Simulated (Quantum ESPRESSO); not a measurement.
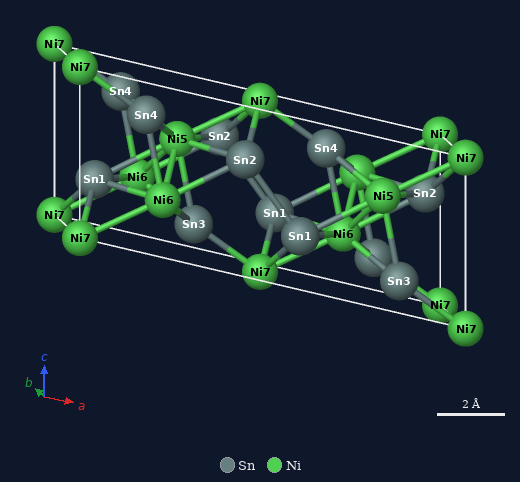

*The structure (ball-and-stick view of the cell 2 times as large as that of the calculation, set on its symmetry axes, seen slightly off an axis; atoms are numbered from 1 in the order of the input). An atom can appear more than once, as a periodic image.*

Near neighbours in the periodic cell (some may lie outside the picture): Sn has 5 Ni at 2.61 to 2.77 Å and 1 Sn at 2.93 Å; Sn has 5 Ni at 2.54 to 2.68 Å; Ni has 3 Ni at 2.65 to 2.75 Å and 7 Sn at 2.65 to 2.77 Å; Ni has 2 Ni at 2.75 Å and 6 Sn at 2.54 to 2.61 Å.

# Ni3Sn4: band-structure run (part 1 of 3)

Ni3Sn4 (C2/m, 7 atoms in the cell), computed with Kohn-Sham DFT of a periodic cell, PBEsol, GBRV 1.5 PBEsol, spin-polarised (Quantum ESPRESSO 7.5).

The structure derives from an entry of the Crystallography Open Database.

### Output
```
This program is part of the open-source Quantum ESPRESSO suite
     for quantum simulation of materials; please cite
         "P. Giannozzi et al., J. Phys.:Condens. Matter 21 395502 (2009);
         "P. Giannozzi et al., J. Phys.:Condens. Matter 29 465901 (2017);
         "P. Giannozzi et al., J. Chem. Phys. 152 154105 (2020);
          URL
     in publications or presentations arising from this work. More details at

     Message from routine setup:
     using ibrav=0 with symmetry is DISCOURAGED, use correct ibrav instead

     K-points division:     npool     =       2
     Subspace diagonalization in iterative solution of the eigenvalue problem:
     a serial algorithm will be used

     G-vector sticks info
     --------------------
     sticks:   dense  smooth     PW     G-vecs:    dense   smooth      PW
     Sum        3845    1909    563               180757    63841   10047

     Using Slab Decomposition

     bravais-lattice index     =            0
     lattice parameter (alat)  =       8.0000  a.u.
     unit-cell volume          =     843.4933 (a.u.)^3
     number of atoms/cell      =            7
     number of atomic types    =            2
     number of electrons       =       110.00
     number of Kohn-Sham states=           73
     kinetic-energy cutoff     =      68.0000  Ry
     charge density cutoff     =     544.0000  Ry
     scf convergence threshold =      1.4E-09
     mixing beta               =       0.3000
     number of iterations used =            8  plain     mixing
     Exchange-correlation= SLA  PW   PSX  PSC
                           (   1   4  10   8   0   0   0)

     celldm(1)=   8.000000  celldm(2)=   0.000000  celldm(3)=   0.000000
     celldm(4)=   0.000000  celldm(5)=   0.000000  celldm(6)=   0.000000

     crystal axes: (cart. coord. in units of alat)
               a(1) = (   1.442570  -0.479518   0.000000 )
               a(2) = (   1.442570   0.479518   0.000000 )
               a(3) = (  -0.319075   0.000000   1.190803 )

     reciprocal axes: (cart. coord. in units 2 pi/alat)
               b(1) = (  0.346604 -1.042714  0.092872 )
               b(2) = (  0.346604  1.042714  0.092872 )
               b(3) = ( -0.000000  0.000000  0.839769 )

     PseudoPot. # 1 for Sn read from file:
     sn_pbesol_v1.4.uspp.F.UPF
     Pseudo is Ultrasoft + core correction, Zval = 14.0
     Generated by new atomic code, or converted to UPF format
     Using radial grid of  891 points,  6 beta functions with:
                l(1) =   0
                l(2) =   0
                l(3) =   1
                l(4) =   1
                l(5) =   2
                l(6) =   2
     Q(r) pseudized with  8 coefficients,  rinner =    1.350   1.350   1.350
                                                       1.350   1.350

     PseudoPot. # 2 for Ni read from file:
     ni_pbesol_v1.4.uspp.F.UPF
     Pseudo is Ultrasoft + core correction, Zval = 18.0
     Generated by new atomic code, or converted to UPF format
     Using radial grid of  865 points,  6 beta functions with:
                l(1) =   0
                l(2) =   0
                l(3) =   1
                l(4) =   1
                l(5) =   2
                l(6) =   2
     Q(r) pseudized with 10 coefficients,  rinner =    0.980   0.980   0.980
                                                       0.980   0.980

     atomic species   valence    mass     pseudopotential
     Sn               14.00   118.71000     Sn( 1.00)
     Ni               18.00    58.69340     Ni( 1.00)

     Starting magnetic structure
     atomic species   magnetization
     Sn              0.000
     Ni              0.056

      4 Sym. Ops., with inversion, found

   Cartesian axes

     site n.     atom                  positions (alat units)
         1        Sn     tau(   1) = (   1.5485068  -0.0000000   0.3734359  )
         2        Sn     tau(   2) = (   1.0175578  -0.0000000   0.8173672  )
         3        Sn     tau(   3) = (   2.3295821   0.0000000   0.2235137  )
         4        Sn     tau(   4) = (   0.2364825   0.0000000   0.9672894  )
         5        Ni     tau(   5) = (   2.0541215  -0.0000000   0.7896215  )
         6        Ni     tau(   6) = (   0.5119431   0.0000000   0.4011816  )
         7        Ni     tau(   7) = (   0.0000000   0.0000000   0.0000000  )

     number of k points=    17  Fermi-Dirac smearing, width (Ry)=  0.0037
                       cart. coord. in units 2pi/alat
        k(    1) = (   0.0000000   0.0000000   0.0000000), wk =   0.0208333
        k(    2) = (   0.0000000   0.0000000   0.2799231), wk =   0.0416667
        k(    3) = (   0.0866509   0.2606784   0.0232180), wk =   0.0833333
        k(    4) = (   0.0866509   0.2606784   0.3031412), wk =   0.0833333
        k(    5) = (   0.0866509   0.2606784  -0.2567051), wk =   0.0833333
        k(    6) = (  -0.1733019  -0.5213569  -0.0464361), wk =   0.0416667
        k(    7) = (  -0.1733019  -0.5213569   0.2334870), wk =   0.0833333
        k(    8) = (   0.1733019   0.0000000   0.0464361), wk =   0.0416667
        k(    9) = (   0.1733019   0.0000000   0.3263592), wk =   0.0416667
        k(   10) = (   0.1733019   0.0000000  -0.2334870), wk =   0.0416667
        k(   11) = (  -0.0866509  -0.7820353  -0.0232180), wk =   0.0833333
        k(   12) = (  -0.0866509  -0.7820353   0.2567051), wk =   0.0833333
        k(   13) = (  -0.0866509  -0.7820353  -0.3031412), wk =   0.0833333
        k(   14) = (   0.0000000  -0.5213569   0.0000000), wk =   0.0416667
        k(   15) = (   0.0000000  -0.5213569   0.2799231), wk =   0.0833333
        k(   16) = (  -0.3466037   0.0000000  -0.0928722), wk =   0.0208333
        k(   17) = (  -0.3466037   0.0000000   0.1870509), wk =   0.0416667

     Dense  grid:   180757 G-vectors     FFT dimensions: (  96,  96,  75)

     Smooth grid:    63841 G-vectors     FFT dimensions: (  64,  64,  54)

     Check: negative core charge=   -0.000002
     Generating pointlists ...
     new r_m :   0.2470 (alat units)  1.9762 (a.u.) for type    1
     new r_m :   0.2470 (alat units)  1.9762 (a.u.) for type    2

     Initial potential from superposition of free atoms

     starting charge      99.9998, renormalised to     110.0000
     Starting wfcs are   75 randomized atomic wfcs

     Self-consistent Calculation

     iteration #  1     ecut=    68.00 Ry     beta= 0.30
     Davidson diagonalization with overlap
     ethr =  1.00E-02,  avg # of iterations =  7.0

     total energy              =   -1616.95180364 Ry
     estimated scf accuracy    <     158.46969520 Ry

     total magnetization       =     0.49 Bohr mag/cell
     absolute magnetization    =     0.51 Bohr mag/cell

     iteration #  2     ecut=    68.00 Ry     beta= 0.30
     Davidson diagonalization with overlap
     ethr =  1.00E-02,  avg # of iterations =  3.0

     total energy              =   -1664.43562012 Ry
     estimated scf accuracy    <      62.08618260 Ry

     total magnetization       =     0.11 Bohr mag/cell
     absolute magnetization    =     0.15 Bohr mag/cell

     iteration #  3     ecut=    68.00 Ry     beta= 0.30
     Davidson diagonalization with overlap
     ethr =  1.00E-02,  avg # of iterations =  2.0

     total energy              =   -1661.81423440 Ry
     estimated scf accuracy    <      13.46320265 Ry

     total magnetization       =     0.07 Bohr mag/cell
     absolute magnetization    =     0.19 Bohr mag/cell

     iteration #  4     ecut=    68.00 Ry     beta= 0.30
     Davidson diagonalization with overlap
     ethr =  1.00E-02,  avg # of iterations =  2.1

     total energy              =   -1664.53025646 Ry
     estimated scf accuracy    <      15.52425076 Ry

     total magnetization       =     0.96 Bohr mag/cell
     absolute magnetization    =     1.27 Bohr mag/cell

     iteration #  5     ecut=    68.00 Ry     beta= 0.30
     Davidson diagonalization with overlap
     ethr =  1.00E-02,  avg # of iterations =  1.1

     total energy              =   -1663.67658091 Ry
     estimated scf accuracy    <       7.69693964 Ry

     total magnetization       =     0.92 Bohr mag/cell
     absolute magnetization    =     1.11 Bohr mag/cell

     iteration #  6     ecut=    68.00 Ry     beta= 0.30
     Davidson diagonalization with overlap
     ethr =  7.00E-03,  avg # of iterations =  2.0

     total energy              =   -1665.05002153 Ry
     estimated scf accuracy    <       5.26980300 Ry

     total magnetization       =     0.05 Bohr mag/cell
     absolute magnetization    =     0.18 Bohr mag/cell

     iteration #  7     ecut=    68.00 Ry     beta= 0.30
     Davidson diagonalization with overlap
     ethr =  4.79E-03,  avg # of iterations =  1.0

     total energy              =   -1664.96973829 Ry
     estimated scf accuracy    <       1.29007862 Ry

     total magnetization       =     0.09 Bohr mag/cell
     absolute magnetization    =     0.27 Bohr mag/cell

     iteration #  8     ecut=    68.00 Ry     beta= 0.30
     Davidson diagonalization with overlap
     ethr =  1.17E-03,  avg # of iterations =  1.6

     total energy              =   -1665.07668626 Ry
     estimated scf accuracy    <       0.08829229 Ry

     total magnetization       =     0.13 Bohr mag/cell
     absolute magnetization    =     0.27 Bohr mag/cell

     iteration #  9     ecut=    68.00 Ry     beta= 0.30
     Davidson diagonalization with overlap
     ethr =  8.03E-05,  avg # of iterations =  8.1

     total energy              =   -1665.07099225 Ry
     estimated scf accuracy    <       0.05260896 Ry

     total magnetization       =     0.09 Bohr mag/cell
     absolute magnetization    =     0.21 Bohr mag/cell

     iteration # 10     ecut=    68.00 Ry     beta= 0.30
     Davidson diagonalization with overlap
     ethr =  4.78E-05,  avg # of iterations =  2.0

     total energy              =   -1665.07756978 Ry
     estimated scf accuracy    <       0.02258580 Ry

     total magnetization       =     0.07 Bohr mag/cell
     absolute magnetization    =     0.16 Bohr mag/cell

     iteration # 11     ecut=    68.00 Ry     beta= 0.30
     Davidson diagonalization with overlap
     ethr =  2.05E-05,  avg # of iterations =  2.0

     total energy              =   -1665.08042599 Ry
     estimated scf accuracy    <       0.00434527 Ry

     total magnetization       =     0.03 Bohr mag/cell
     absolute magnetization    =     0.08 Bohr mag/cell

     iteration # 12     ecut=    68.00 Ry     beta= 0.30
     Davidson diagonalization with overlap
     ethr =  3.95E-06,  avg # of iterations =  6.2

     total energy              =   -1665.08107707 Ry
     estimated scf accuracy    <       0.00134747 Ry

     total magnetization       =     0.02 Bohr mag/cell
     absolute magnetization    =     0.06 Bohr mag/cell

     iteration # 13     ecut=    68.00 Ry     beta= 0.30
     Davidson diagonalization with overlap
     ethr =  1.22E-06,  avg # of iterations =  1.4

     total energy              =   -1665.08116984 Ry
     estimated scf accuracy    <       0.00004570 Ry

     total magnetization       =     0.00 Bohr mag/cell
     absolute magnetization    =     0.02 Bohr mag/cell

     iteration # 14     ecut=    68.00 Ry     beta= 0.30
     Davidson diagonalization with overlap
     ethr =  4.15E-08,  avg # of iterations =  2.3

     total energy              =   -1665.08116022 Ry
     estimated scf accuracy    <       0.00018198 Ry

     total magnetization       =     0.00 Bohr mag/cell
     absolute magnetization    =     0.01 Bohr mag/cell

     iteration # 15     ecut=    68.00 Ry     beta= 0.30
     Davidson diagonalization with overlap
     ethr =  4.15E-08,  avg # of iterations =  2.0

     total energy              =   -1665.08118563 Ry
     estimated scf accuracy    <       0.00003130 Ry

     total magnetization       =     0.00 Bohr mag/cell
     absolute magnetization    =     0.01 Bohr mag/cell

     iteration # 16     ecut=    68.00 Ry     beta= 0.30
     Davidson diagonalization with overlap
     ethr =  2.85E-08,  avg # of iterations =  1.0

     total energy              =   -1665.08118937 Ry
     estimated scf accuracy    <       0.00000067 Ry

     total magnetization       =    -0.00 Bohr mag/cell
     absolute magnetization    =     0.00 Bohr mag/cell

     iteration # 17     ecut=    68.00 Ry     beta= 0.30
     Davidson diagonalization with overlap
     ethr =  6.12E-10,  avg # of iterations =  2.1

     total energy              =   -1665.08118952 Ry
     estimated scf accuracy    <       0.00000007 Ry

     total magnetization       =    -0.00 Bohr mag/cell
     absolute magnetization    =     0.00 Bohr mag/cell

     iteration # 18     ecut=    68.00 Ry     beta= 0.30
     Davidson diagonalization with overlap
     ethr =  6.12E-11,  avg # of iterations =  3.3

     total energy              =   -1665.08118955 Ry
     estimated scf accuracy    <          6.8E-09 Ry

     total magnetization       =    -0.00 Bohr mag/cell
     absolute magnetization    =     0.00 Bohr mag/cell

     iteration # 19     ecut=    68.00 Ry     beta= 0.30
     Davidson diagonalization with overlap
     ethr =  6.17E-12,  avg # of iterations =  3.4

     total energy              =   -1665.08118955 Ry
     estimated scf accuracy    <          2.7E-09 Ry

     total magnetization       =    -0.00 Bohr mag/cell
     absolute magnetization    =     0.00 Bohr mag/cell

     iteration # 20     ecut=    68.00 Ry     beta= 0.30
     Davidson diagonalization with overlap
     ethr =  2.41E-12,  avg # of iterations =  1.9

     Magnetic moment per site  (integrated on atomic sphere of radius R)
     atom   1 (R=0.247)  charge= 11.0548  magn= -0.0000
     atom   2 (R=0.247)  charge= 11.0548  magn= -0.0000
     atom   3 (R=0.247)  charge= 11.0614  magn=  0.0000
     atom   4 (R=0.247)  charge= 11.0614  magn=  0.0000
     atom   5 (R=0.247)  charge= 16.8206  magn=  0.0000
     atom   6 (R=0.247)  charge= 16.8206  magn=  0.0000
     atom   7 (R=0.247)  charge= 16.8514  magn= -0.0000

     End of self-consistent calculation

 ------ SPIN UP ------------

          k = 0.0000 0.0000 0.0000 (  7965 PWs)   bands (ev):

   -88.6022 -88.5617 -88.5568 -49.2214 -49.1981 -49.1906 -49.1711 -49.1196
   -49.1163 -49.0862 -49.0857 -49.0725  -7.2230  -7.2039  -7.1517  -7.1205
    -7.1117  -7.1084  -7.0892  -7.0680  -7.0581  -7.0268  -7.0264  -7.0072
    -7.0027  -7.0024  -6.9920  -6.9735  -6.9688  -6.9575  -6.9430  -6.9329
     2.6287   6.7348   6.8778   7.9073   9.1832  10.0656  10.7826  11.2783
    11.5081  11.6158  11.6252  11.7749  12.0866  12.1026  12.5733  12.7065
    12.7788  12.7809  12.8079  12.9709  13.4592  13.9083  14.0165  14.7563
    15.0062  16.0219  18.3691  18.4078  18.7730  18.9586  19.6126  20.1983
    20.2001  20.9203  21.6380  21.7988  23.5031  23.5206  23.7827  23.9019
    24.0629

          k = 0.0000 0.0000 0.2799 (  7974 PWs)   bands (ev):

   -88.6022 -88.5618 -88.5568 -49.2214 -49.1981 -49.1907 -49.1711 -49.1195
   -49.1170 -49.0862 -49.0822 -49.0752  -7.2183  -7.2124  -7.1556  -7.1266
    -7.0984  -7.0896  -7.0805  -7.0649  -7.0541  -7.0465  -7.0332  -7.0281
    -7.0275  -7.0087  -6.9769  -6.9715  -6.9600  -6.9499  -6.9321  -6.9221
     3.3160   5.2937   6.5085   8.3189   8.6701  10.2450  11.0199  11.0261
    11.6774  11.7108  11.7747  11.8212  12.1353  12.1950  12.3917  12.4638
    12.5770  12.8668  13.0430  13.2753  14.1253  14.2379  14.4405  15.7379
    16.0045  16.4517  16.8413  17.4826  17.7569  18.0765  18.5319  19.9472
    20.8075  21.6793  21.9579  22.1669  22.8114  22.8858  23.7309  24.5126
    24.8169

          k = 0.0867 0.2607 0.0232 (  7974 PWs)   bands (ev):

   -88.6022 -88.5610 -88.5575 -49.2214 -49.1975 -49.1923 -49.1712 -49.1187
   -49.1136 -49.0957 -49.0789 -49.0725  -7.2106  -7.2008  -7.1495  -7.1285
    -7.1050  -7.0972  -7.0784  -7.0725  -7.0589  -7.0363  -7.0292  -7.0224
    -7.0102  -7.0026  -6.9874  -6.9688  -6.9652  -6.9549  -6.9487  -6.9177
     3.2863   6.3715   7.4666   7.8002   9.7009  10.0355  10.4884  10.6962
    11.2851  11.5194  11.5831  11.7977  12.0055  12.0811  12.4313  12.4885
    12.6373  12.7430  12.8639  12.9118  13.1400  13.2833  13.4940  14.0806
    15.6611  15.8138  16.8903  17.6845  18.7115  18.8300  19.2241  19.8341
    20.1967  21.4125  21.4551  21.7440  22.2891  23.1548  24.7664  25.1131
    25.4328
```

Cost: a run of the PBEsol band structure behind this (7 atoms in its input) took 19 min of wall time on 2 MPI ranks of Intel Xeon 6975P-C (Granite Rapids). The host was shared with other jobs.
